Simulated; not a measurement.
# Magnetic order in a calculation of Fe₃N

Fe₃N, hexagonal, space group P6₃22 (No. 182). Collinear spins, PBEsol. Red arrows stand for moments up, blue ones for moments down; the arrows' direction in space is only a way to draw them. Other atoms are drawn small. Thin lines mark a cell that repeats in the calculation.

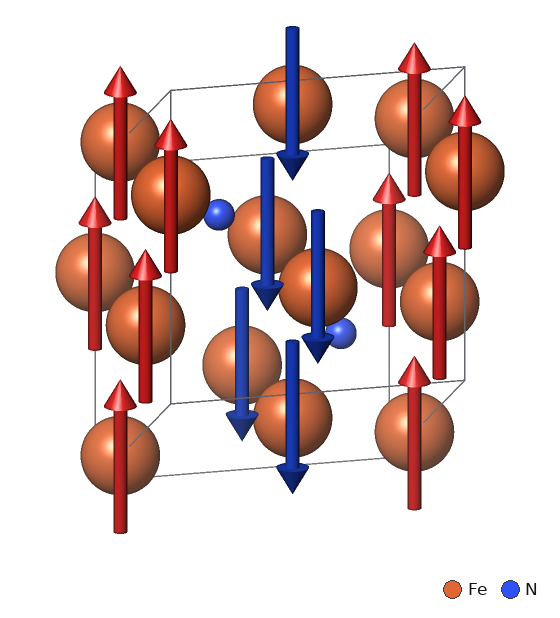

The Fe atoms carry 1.80 μB each, as the program attributes them to the atoms. Counted once each, as many moments point up as down, so the order is antiferromagnetic; the picture shows some atoms more than once. Seen from any one Fe atom, all six Fe at 2.70 Å are antiparallel; all six Fe at 2.72 Å are parallel; all six Fe at 3.84 Å are antiparallel. Whether this order is the lowest in energy takes runs of other orders to tell.

Run time: 47 s on 4 threads of Arm Neoverse V2, shared host (SCF, PBEsol, spin-polarised, Fe3N, 8 atoms, k-mesh 10×10×8, cutoff 420 eV).
